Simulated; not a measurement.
# Al2BC3: one candidate of a structure search, part 2 of 4

Where does this trial cell of Al2BC3 go when cell and atoms are let free?

DFT PBE, scalar-relativistic, plane waves, PAW. The steps go on from the part before.

## Step 4: A loose first relaxation

input.yaml

```yaml
crystal:
  lattice:
    - [3.95531407, 0.0, 0.0]
    - [0.0, 3.95531407, 0.0]
    - [0.0, 0.0, 5.63266165]
  atoms:
    - { symbol: Al, position: [0.0, 0.5, 0.26791] }
    - { symbol: Al, position: [0.5, 0.0, 0.73209] }
    - { symbol: B, position: [0.0, 0.0, 0.5] }
    - { symbol: C, position: [0.5, 0.5, 0.0] }
    - { symbol: C, position: [0.0, 0.0, 0.0] }
    - { symbol: C, position: [0.5, 0.5, 0.5] }
basis:
  ecutwfc: 420
kpoints:
  mp_grid: { grid: [4, 4, 4] }
hamiltonian:
  xc: pbe
scf:
  occupations: { method: gaussian, width: 0.1 }
  lower_state_search: "off"
output:
  forces: true
  stress: true
  eigenvalues: true
relax:
  adjacent_minimum: "off"
  f_tol: 0.04
  max_steps: 70
  cell: { stress_tol: 0.4 }
```

Started as:

```
> dft run input.yaml --threads 1 --pin off --max-ram 2560MiB --backend cpu --events-out ev --progress --plain --runs-dir out
```

Standard output:

```text
Warning: RAYON_NUM_THREADS=1 ignored (pool sized by the plan → 1); use --threads N
Engine: dft, x86_64-unknown-linux-gnu
Pseudopotentials: kind: paw
Pseudopotential: Al, paw, valence charge 3, recommended cutoff 420 eV (normal), Al.paw
Pseudopotential: B, paw, valence charge 3, recommended cutoff 420 eV (normal), B.paw
Pseudopotential: C, paw, valence charge 4, recommended cutoff 420 eV (normal), C.paw
Functional definition: PBE
  parameter kappa = 0.804
  parameter beta = 0.06672455060314922
  exchange = pbe_x(kappa = kappa, mu = beta*pi^2/3)
  correlation = pbe_c(beta = beta)
Crystal: 6 atoms, lattice volume = 88.120 Å³
Basis set: ecut = 420 eV, 1715 PW (Γ), exchange–correlation on 54×54×80 points (8 copies of the dense FFT grid, shifted against one another)
Bands: 17, of which v1, the nominal top of the filled ones, is band 11 counted from 1 (10 counted from 0)
Symmetry: 8 space group operations
Space group: P-4m2 (ITA 115), of the structure as read, at distance tolerance 4.4e-5 Å
k-points: 18 of 64 (time reversal used)
Non-local potential: Al, projectors of the file, l = 0: 2, l = 1: 2, l = 2: 1
Non-local potential: B, projectors of the file, l = 0: 2, l = 1: 2, l = 2: 1
Non-local potential: C, projectors of the file, l = 0: 2, l = 1: 2, l = 2: 1
PAW form: soft (Blöchl's): semilocal exchange-correlation on the pseudo side does not see the compensation charge
PAW one-centre angular grid: Al, 110 points (default); XC on 64 Gauss nodes
PAW one-centre angular grid: B, 110 points (default); XC on 64 Gauss nodes
PAW one-centre angular grid: C, 110 points (default); XC on 64 Gauss nodes
Initial density: superposition of atomic densities (neutral atoms: chi_scale 0, normalization atom), corrected by the library's trained network
Initial wavefunctions: pseudopotential atomic-orbital guess
Functional: x = pbe(κ = 0.804, μ = 0.2195149727645171), c = pbe(β = 0.06672455060314922)
SCF iter   1: F=—  HF=-1970.400374 eV  |F-HF|=—  |Δ(HF+E_count)|=         —  Δρ=3.44e-3  dr2=1.59e-2  ethr=1.77e-3  ⟨swp⟩=5.9  Hψ=1656  notcnv=0
preconditioner: auto → Kerker (q_TF=auto, 2.148 Å⁻¹)  [metal: Δε(μ)=0.005 eV  Ē_g=6.931 eV  σ=0.100 eV  W_gap=0.03  n_scr=14 (ndim 8)  ℏωp=18.1 eV  f_vac=0.000  D(μ)=3.83/eV (n_scr^D=36)]
SCF iter   2: F=—  HF=-1970.399657 eV  |F-HF|=—  |Δ(HF+E_count)|=   7.17e-4  Δρ=1.85e-3  dr2=4.58e-3  ethr=7.55e-5  ⟨swp⟩=1.0  Hψ=450  notcnv=0
SCF iter   3: F=—  HF=-1970.399457 eV  |F-HF|=—  |Δ(HF+E_count)|=   2.00e-4  Δρ=1.92e-4  dr2=3.55e-5  ethr=2.18e-5  ⟨swp⟩=1.2  Hψ=313  notcnv=0
SCF iter   4: F=—  HF=-1970.399460 eV  |F-HF|=—  |Δ(HF+E_count)|=   2.34e-6  Δρ=4.15e-5  dr2=2.53e-6  ethr=1.69e-7  ⟨swp⟩=2.4  Hψ=476  notcnv=0
SCF iter   5: F=—  HF=-1970.399461 eV  |F-HF|=—  |Δ(HF+E_count)|=   1.29e-6  Δρ=1.45e-5  dr2=3.34e-7  ethr=1.21e-8  ⟨swp⟩=2.7  Hψ=472  notcnv=0
SCF iter   6: F=-1970.399461 eV  HF=-1970.399461 eV  |F-HF|=4.99e-8  |Δ(HF+E_count)|=   4.79e-7  Δρ=4.35e-6  dr2=2.41e-8  ethr=4.76e-10  ⟨swp⟩=7.1  Hψ=1239  notcnv=0
SCF 1 converged in 6 iterations: F = -1970.399461 eV  dr2 = 2.41e-8
relax step   1: F+E_penalty+E_count = -1970.39946145 eV  Δ(F+E_penalty+E_count) = +0.000e0 eV  max|allowed force component| = 1.016e0 eV/Å  Δτ_max = 0.0000 Å  P = -25.123 GPa  Ω = 88.120 Å³  (6 SCF iters, dr2 threshold 1.00e-7 eV, accepted)
[... from here on, the SCF cycles and remarks between the steps are left out ...]
relax step   2: F+E_penalty+E_count = -1972.30692704 eV  Δ(F+E_penalty+E_count) = -1.907e0 eV  max|allowed force component| = 1.194e0 eV/Å  Δτ_max = 0.0705 Å  P = -21.228 GPa  Ω = 76.359 Å³  energy of the carried Pulay correction = +1.668e-2 eV  (6 SCF iters, dr2 threshold 6.00e-7 eV, accepted)
relax step   3: F+E_penalty+E_count = -1973.60390264 eV  Δ(F+E_penalty+E_count) = -1.297e0 eV  max|allowed force component| = 4.740e-1 eV/Å  Δτ_max = 0.1111 Å  P = -10.619 GPa  Ω = 66.074 Å³  energy of the carried Pulay correction = +3.336e-2 eV  (6 SCF iters, dr2 threshold 6.00e-7 eV, accepted)
relax step   4: F+E_penalty+E_count = -1973.74329469 eV  Δ(F+E_penalty+E_count) = -1.394e-1 eV  max|allowed force component| = 6.180e-1 eV/Å  Δτ_max = 0.0748 Å  P = +6.965 GPa  Ω = 58.377 Å³  energy of the carried Pulay correction = +4.738e-2 eV  (6 SCF iters, dr2 threshold 6.00e-7 eV, accepted)
relax step   5: F+E_penalty+E_count = -1973.81560984 eV  Δ(F+E_penalty+E_count) = -7.232e-2 eV  max|allowed force component| = 2.274e-2 eV/Å  Δτ_max = 0.0448 Å  P = +0.069 GPa  Ω = 60.692 Å³  energy of the carried Pulay correction = +4.301e-2 eV  (6 SCF iters, dr2 threshold 6.00e-7 eV, accepted)
relax step   6: F+E_penalty+E_count = -1973.81689976 eV  Δ(F+E_penalty+E_count) = -1.290e-3 eV  max|allowed force component| = 8.687e-3 eV/Å  Δτ_max = 0.0027 Å  P = +0.057 GPa  Ω = 60.651 Å³  energy of the carried Pulay correction = +4.309e-2 eV  (6 SCF iters, dr2 threshold 6.00e-7 eV, accepted)
relax step   7: F+E_penalty+E_count = -1973.82328093 eV  Δ(F+E_penalty+E_count) = -6.381e-3 eV  max|allowed force component| = 2.324e-2 eV/Å  Δτ_max = 0.0007 Å  P = -0.084 GPa  Ω = 60.595 Å³  energy of the carried Pulay correction = +4.320e-2 eV  (6 SCF iters, dr2 threshold 6.00e-7 eV, accepted)
relax step   8: F+E_penalty+E_count = -1973.84150607 eV  Δ(F+E_penalty+E_count) = -1.823e-2 eV  max|allowed force component| = 8.071e-2 eV/Å  Δτ_max = 0.0030 Å  P = -0.123 GPa  Ω = 60.420 Å³  energy of the carried Pulay correction = +4.352e-2 eV  (6 SCF iters, dr2 threshold 6.00e-7 eV, accepted)
relax step   9: F+E_penalty+E_count = -1973.85343208 eV  Δ(F+E_penalty+E_count) = -1.193e-2 eV  max|allowed force component| = 8.803e-2 eV/Å  Δτ_max = 0.0164 Å  P = +0.194 GPa  Ω = 60.108 Å³  energy of the carried Pulay correction = +4.410e-2 eV  (6 SCF iters, dr2 threshold 6.00e-7 eV, accepted)
relax step  10: F+E_penalty+E_count = -1974.02974233 eV  Δ(F+E_penalty+E_count) = -1.763e-1 eV  max|allowed force component| = 2.642e-2 eV/Å  Δτ_max = 0.0295 Å  P = -0.996 GPa  Ω = 59.434 Å³  energy of the carried Pulay correction = +4.537e-2 eV  (6 SCF iters, dr2 threshold 6.00e-7 eV, accepted)
relax step  11: F+E_penalty+E_count = -1974.66768199 eV  Δ(F+E_penalty+E_count) = -6.379e-1 eV  max|allowed force component| = 4.147e-1 eV/Å  Δτ_max = 0.0172 Å  P = -3.123 GPa  Ω = 58.022 Å³  energy of the carried Pulay correction = +4.806e-2 eV  (6 SCF iters, dr2 threshold 6.00e-7 eV, accepted)
relax step  12: F+E_penalty+E_count = -1975.47659737 eV  Δ(F+E_penalty+E_count) = -8.089e-1 eV  max|allowed force component| = 5.338e-1 eV/Å  Δτ_max = 0.0214 Å  P = -1.905 GPa  Ω = 56.006 Å³  energy of the carried Pulay correction = +5.200e-2 eV  (6 SCF iters, dr2 threshold 6.00e-7 eV, accepted)
relax step  13: F+E_penalty+E_count = -1976.39831650 eV  Δ(F+E_penalty+E_count) = -9.217e-1 eV  max|allowed force component| = 4.319e-1 eV/Å  Δτ_max = 0.0230 Å  P = +1.901 GPa  Ω = 53.823 Å³  energy of the carried Pulay correction = +5.639e-2 eV  (6 SCF iters, dr2 threshold 6.00e-7 eV, accepted)
relax step  14: F+E_penalty+E_count = -1977.14865379 eV  Δ(F+E_penalty+E_count) = -7.503e-1 eV  max|allowed force component| = 3.898e-1 eV/Å  Δτ_max = 0.0255 Å  P = +4.026 GPa  Ω = 51.960 Å³  energy of the carried Pulay correction = +6.024e-2 eV  (7 SCF iters, dr2 threshold 6.00e-7 eV, accepted)
relax step  15: F+E_penalty+E_count = -1977.47622006 eV  Δ(F+E_penalty+E_count) = -3.276e-1 eV  max|allowed force component| = 2.221e-1 eV/Å  Δτ_max = 0.0771 Å  P = +9.711 GPa  Ω = 51.290 Å³  energy of the carried Pulay correction = +6.165e-2 eV  (6 SCF iters, dr2 threshold 6.00e-7 eV, accepted)
relax step  16: F+E_penalty+E_count = -1977.44835103 eV  Δ(F+E_penalty+E_count) = +2.787e-2 eV  max|allowed force component| = 1.425e-4 eV/Å  Δτ_max = 0.1530 Å  P = -10.281 GPa  Ω = 56.711 Å³  energy of the carried Pulay correction = +5.061e-2 eV  (6 SCF iters, dr2 threshold 6.00e-7 eV, rejected (line search))
relax step  17: F+E_penalty+E_count = -1977.55447836 eV  Δ(F+E_penalty+E_count) = -7.826e-2 eV  max|allowed force component| = 1.289e-1 eV/Å  Δτ_max = 0.0635 Å  P = +0.713 GPa  Ω = 53.640 Å³  energy of the carried Pulay correction = +5.676e-2 eV  (6 SCF iters, accepted)
relax step  18: F+E_penalty+E_count = -1977.55845913 eV  Δ(F+E_penalty+E_count) = -3.981e-3 eV  max|allowed force component| = 6.992e-2 eV/Å  Δτ_max = 0.0395 Å  P = -0.360 GPa  Ω = 53.889 Å³  energy of the carried Pulay correction = +5.625e-2 eV  (6 SCF iters, dr2 threshold 6.00e-7 eV, accepted)
relax step  19: F+E_penalty+E_count = -1977.55832899 eV  Δ(F+E_penalty+E_count) = +1.301e-4 eV  max|allowed force component| = 3.476e-3 eV/Å  Δτ_max = 0.0649 Å  P = -0.161 GPa  Ω = 54.007 Å³  energy of the carried Pulay correction = +5.601e-2 eV  (6 SCF iters, dr2 threshold 6.00e-7 eV, accepted)
relax step  20: F+E_penalty+E_count = -1977.56086334 eV  Δ(F+E_penalty+E_count) = -2.534e-3 eV  max|allowed force component| = 2.500e-3 eV/Å  Δτ_max = 0.0086 Å  P = +0.085 GPa  Ω = 53.806 Å³  energy of the carried Pulay correction = +5.642e-2 eV  (6 SCF iters, dr2 threshold 6.00e-7 eV, accepted)
relax step  21: F+E_penalty+E_count = -1977.56818291 eV  Δ(F+E_penalty+E_count) = -7.320e-3 eV  max|allowed force component| = 3.228e-3 eV/Å  Δτ_max = 0.0000 Å  P = +0.219 GPa  Ω = 53.806 Å³  stress off target by 4.63e-1 GPa  SCF on the basis re-selected at this cell (its energy is not comparable with the rows above)  (6 SCF iters)
relax step  22: F+E_penalty+E_count = -1977.56815019 eV  Δ(F+E_penalty+E_count) = +3.271e-5 eV  max|allowed force component| = 1.858e-4 eV/Å  Δτ_max = 0.0007 Å  P = +0.006 GPa  Ω = 53.895 Å³  energy of the carried Pulay correction = -2.071e-4 eV  (6 SCF iters, dr2 threshold 5.36e-7 eV, accepted)
relax step  23: F+E_penalty+E_count = -1977.56844564 eV  Δ(F+E_penalty+E_count) = -2.954e-4 eV  max|allowed force component| = 1.839e-4 eV/Å  Δτ_max = 0.0000 Å  P = +0.013 GPa  Ω = 53.895 Å³  stress off target by 2.54e-2 GPa  SCF on the basis re-selected at this cell (its energy is not comparable with the rows above)  (7 SCF iters)
basis re-selected at this cell: Δ(F+E_penalty+E_count) = -2.954e-4 eV, ΔP = +0.007 GPa vs the last step (what re-selecting the basis moved, of the pressure what is left beyond the Pulay correction that the steps carried, after the strain that the cell walked since its last selection, with what the two solves' SCF thresholds leave and, on support functions, any second-order correction that the steps lacked; it is no measure of the basis error at this ecutwfc). This SCF's stress stands 2.54e-2 GPa from its target on what of the cell is left free (relax.cell.stress_tol is 4.00e-1 GPa) and its largest allowed force component is 1.84e-4 eV/Å (relax.f_tol is 4.00e-2 eV/Å): within both
SCF converged after 7 iterations
Free energy (F): -1977.568446 eV
Harris-Foulkes:  -1977.568446 eV  (|F-HF|=0.00e0)
Internal energy: -1977.567004 eV  (E = F + TS)
E sigma→0 (E₀):  -1977.567725 eV
Entropy (-TS):   -0.001442 eV (-0.240 meV/atom)
Fermi energy:    10.986149 eV
--- Per-component energies (eV) ---
  E_band       = 66.902496
  E_kinetic    = 368.108835
  E_local      = -321.005152  (includes V_loc(G=0)·N_el)
  E_nonlocal   = 110.358767
  E_hartree    = 107.358154
  E_xc         = -257.216776
  E_vxc        = -276.934201  (∫ρ·V_xc dr)
  E_paw        = -1309.666129  (= ΣΔE_a)
  E_vpaw       = -28.342089  (= ΣTr[D̂ρ^β])
  E_aug_tail   = 0.000016  (compensation charges beyond the density's cutoff)
  E_ewald      = -675.504719
  E_smearing   = -0.001442  (= −TS)
  E_closure    = 0.000000  (closes the sum)
  Σ components = -1977.568446   (vs F -1977.568446, Δ=0.00e0)
--- Forces (eV/Å), atoms counted from 1 ---
  atom   1  Al    -0.00000000    -0.00000000     0.00018386
  atom   2  Al    -0.00000000     0.00000000    -0.00018386
  atom   3  B      0.00000000    -0.00000000     0.00000000
  atom   4  C     -0.00000000    -0.00000000     0.00000000
  atom   5  C      0.00000000     0.00000000    -0.00000000
  atom   6  C      0.00000000     0.00000000    -0.00000000
  max |Σ_I F_I| component: 1.53e-16 eV/Å
--- Stress (GPa, compression-positive) ---
        0.025429      -0.000000      -0.000000
       -0.000000       0.025429      -0.000000
       -0.000000      -0.000000      -0.012108
  P = ⅓ Tr σ = 0.0129 GPa (0.129 kbar)
--- Band table (eV; the first three rows and the last of 18) ---
  k-point 0: bands = ["-7.0352", "-3.6297", "1.8106", "2.0357", "2.0357", "3.5795", "6.0720", "6.0720", "7.7447", "8.8882", "10.1431", "13.9672", "13.9672", "14.5766", "14.8002", "17.0317", "17.0317"]
  k-point 1: bands = ["-6.2889", "-3.1528", "-0.5793", "2.0883", "2.9418", "2.9418", "6.8844", "6.8844", "8.6991", "10.3842", "10.3842", "10.8046", "11.7871", "14.0303", "14.0303", "15.7561", "16.0610"]
  k-point 2: bands = ["-4.5427", "-3.6241", "-2.1477", "0.5574", "5.0202", "5.0202", "6.4499", "6.4499", "8.9172", "8.9172", "10.8801", "10.8801", "11.1940", "11.5653", "12.5621", "12.7783", "17.8396"]
  k-point 17: bands = ["-3.4780", "-3.1223", "-2.9154", "0.3992", "3.3706", "3.3706", "4.6418", "4.6418", "9.4312", "9.4312", "11.6747", "11.6747", "15.5065", "16.7137", "16.7364", "16.9567", "18.3410"]
--- Relaxed structure (21 steps of the walk, 20 accepted, 2 SCFs on fresh bases) ---
  F+E_penalty+E_count = -1977.56844564 eV   max|allowed force component| = 1.839e-4 eV/Å   (the final SCF, on the basis selected at the relaxed cell)
  cell:  # Å, volume = 53.8947 Å³
    - [4.214393305096494, 1.08664394578674e-83, 7.221298907290798e-17]
    - [3.4236780456971496e-34, 4.214393305096494, 5.0071291418320815e-33]
    - [1.0283667162310521e-16, 7.130524604281291e-33, 3.0344244281077373]
  atoms:
    - { symbol: Al, position: [4.078759701892944e-18, 0.5, 0.16471819923212971] }
    - { symbol: Al, position: [0.5, -3.0977884349525465e-33, 0.8352818007678701] }
    - { symbol: B, position: [0.0, -1.7100603697818274e-33, 0.49999999999999994] }
    - { symbol: C, position: [0.5, 0.5, 5.132929994640558e-19] }
    - { symbol: C, position: [-2.1400164129998106e-33, -3.0004040093265315e-33, 5.1329299946406025e-19] }
    - { symbol: C, position: [0.5, 0.5, 0.49999999999999994] }
```

Run time: 2.4 min. Hardware: 1 thread of Intel Xeon at 2.50GHz (Skylake/Cascade Lake), shared host; peak memory 0.38 GiB.

The steps of the relaxation:

```
step  energy from step 1 (eV/cell)  largest force component (eV/Å)  pressure (GPa)  volume (Å³)
   1                        0.0000                          1.0155          -25.12        88.12
   2                       -1.9075                          1.1940          -21.23        76.36
   3                       -3.2044                          0.4740          -10.62        66.07
   4                       -3.3438                          0.6180            6.96        58.38
   5                       -3.4161                          0.0227            0.07        60.69
   6                       -3.4174                          0.0087            0.06        60.65
   7                       -3.4238                          0.0232           -0.08        60.59
   8                       -3.4420                          0.0807           -0.12        60.42
   9                       -3.4540                          0.0880            0.19        60.11
  10                       -3.6303                          0.0264           -1.00        59.43
  11                       -4.2682                          0.4147           -3.12        58.02
  12                       -5.0771                          0.5338           -1.91        56.01
  13                       -5.9989                          0.4319            1.90        53.82
  14                       -6.7492                          0.3898            4.03        51.96
  15                       -7.0768                          0.2221            9.71        51.29
  16                       -7.0489                          0.0001          -10.28        56.71
  17                       -7.1550                          0.1289            0.71        53.64
  18                       -7.1590                          0.0699           -0.36        53.89
  19                       -7.1589                          0.0035           -0.16        54.01
  20                       -7.1614                          0.0025            0.09        53.81
  21                       -7.1687                          0.0032            0.22        53.81
  22                       -7.1687                          0.0002            0.01        53.89
  23                       -7.1690                          0.0002            0.01        53.89
```

Step 1 is the start. Steps 21, 23 each repeat the geometry before them on a plane-wave basis chosen anew, so the energy can jump there without any move. Step 16 was tried and not accepted.

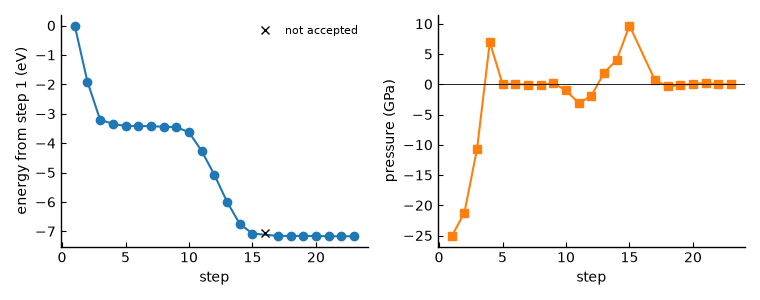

Energy and pressure along the relaxation.

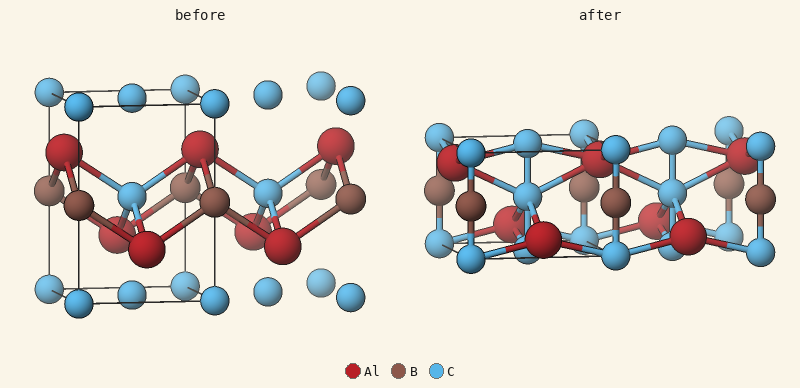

The structure before (left) and after (right) the relaxation, drawn at the same scale.

|  | before | after | change |
| --- | --- | --- | --- |
| a (Å) | 3.955 | 4.214 | +6.6 % |
| b (Å) | 3.955 | 4.214 | +6.6 % |
| c (Å) | 5.633 | 3.034 | -46.1 % |
| volume (Å³/atom) | 14.69 | 8.98 | -38.8 % |
| shortest distance (Å) | 2.371 | 1.517 | -36.0 % |
| space group (0.01 Å) | P-4m2 | P-4m2 | same |

The run keeps the 8 symmetry operations of the start, so it could not have lowered the symmetry.

[end of part 2 of 4]
